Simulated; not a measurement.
Run report: CH4ClGe (charge +1), single-point calculation

The run: single-point calculation of CH4ClGe, charge +1, SMILES Cl[CH+][GeH3]. Method and program: RKS PBE0-D4/def2-TZVPP.

The geometry is a minimum found at another level. The geometry comes from this level: PBE0-D4/def2-TZVP.

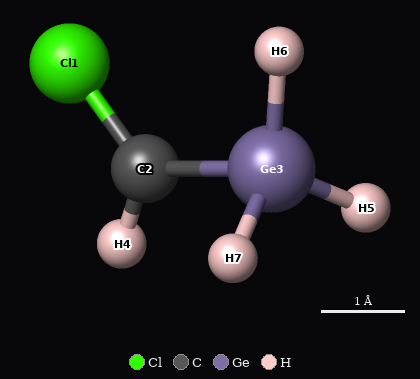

*The structure as given in the input (ball-and-stick view, seen at a tilt; atoms are numbered from 1 in the order of the input). Sticks mark near contacts.*

Bond lengths as drawn: C–Cl 1.61 Å, C–Ge 2.00 Å, C–H 1.10 Å and Ge–H 1.52 to 1.53 Å.

## Input file
```yaml
crystal:
  periodic: [false, false, false]
  atoms:
    - {symbol: Cl, position_ang: [-1.529396, -1.596718, 0.871523]}
    - {symbol: C, position_ang: [-0.256630, -1.037594, 0.060753]}
    - {symbol: Ge, position_ang: [0.272758, 0.889576, -0.088728]}
    - {symbol: H, position_ang: [0.326571, -1.826217, -0.426049]}
    - {symbol: H, position_ang: [0.259342, 1.065506, -1.608766]}
    - {symbol: H, position_ang: [-0.762022, 1.671333, 0.703794]}
    - {symbol: H, position_ang: [1.689377, 0.834125, 0.487472]}
basis:
  gaussian: {orbitals: def2-TZVPP}
total_charge: 1
hamiltonian: {xc: pbe0, dispersion: d4}
output: {orbitals: {seedname: orbitals}}
```

Command:
```bash
dft run in.yaml --threads 2 --pin off --events-out ev --progress --plain --max-ram 4352MiB
```

## What the program printed
```
Functional definition: PBE0
  name "PBE0"
  cite "Adamo & Barone, J. Chem. Phys. 110, 6158 (1999) doi:10.1063/1.478522"
  cite "Perdew, Burke & Ernzerhof, Phys. Rev. Lett. 77, 3865 (1996) doi:10.1103/PhysRevLett.77.3865"
  parent pbe
  parameter a = 0.25
  parameter kappa = 0.804
  parameter beta = 0.06672455060314922
  exchange = (1 - a)*pbe_x(kappa = kappa, mu = beta*pi^2/3) + a*exact_x
  correlation = pbe_c(beta = beta)
1142 factors; their error is unknown
mean field evaluation 1: about -70116.6290 eV, gradient 4.4e1 eV
mean field evaluation 2: about -70111.1360 eV, gradient 6.1e1 eV
mean field evaluation 4: about -70120.9143 eV, gradient 2.8e0 eV
mean field evaluation 8: about -70120.9334 eV, gradient 6.8e-2 eV
mean field evaluation 16: about -70121.2347 eV, gradient 5.1e-5 eV
mean field -70121.23469335 eV, -2576.9078451008 hartree, gradient 5.1e-5 eV, S^2 0.000000; 0 other end points of the search recorded, 0 dependent functions left out
reference -70121.23472000 eV, -2576.9078460801 hartree; 29, 29 occupied and 148, 148 virtual orbitals, 1142 factors
Total energy: -70121.32812691 eV, -2576.9112787206 hartree
```

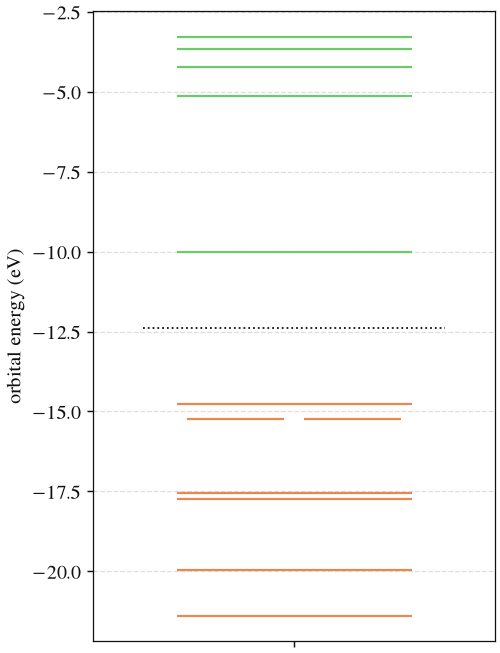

*Orbital energies near the frontier; the dotted line parts filled from empty levels, and levels within 0.02 eV of each other stand side by side.*

Highest filled −14.76 eV, lowest empty −10.02 eV, 4.74 eV apart.

## Results in brief

- outcome: converged
- total energy: −70121.3281 eV
- mean-field energy: −70121.2347 eV
- dispersion energy: −0.0934 eV
- SCF solution under orbital rotations: stable
- HOMO: −14.76 eV
- LUMO: −10.02 eV
- hardware: 2 threads of Arm Neoverse V1, 23 GiB of memory available, shared host
- wall time: 3.4 s (CPU time 6.4 s)
- peak memory: 0.37 GiB
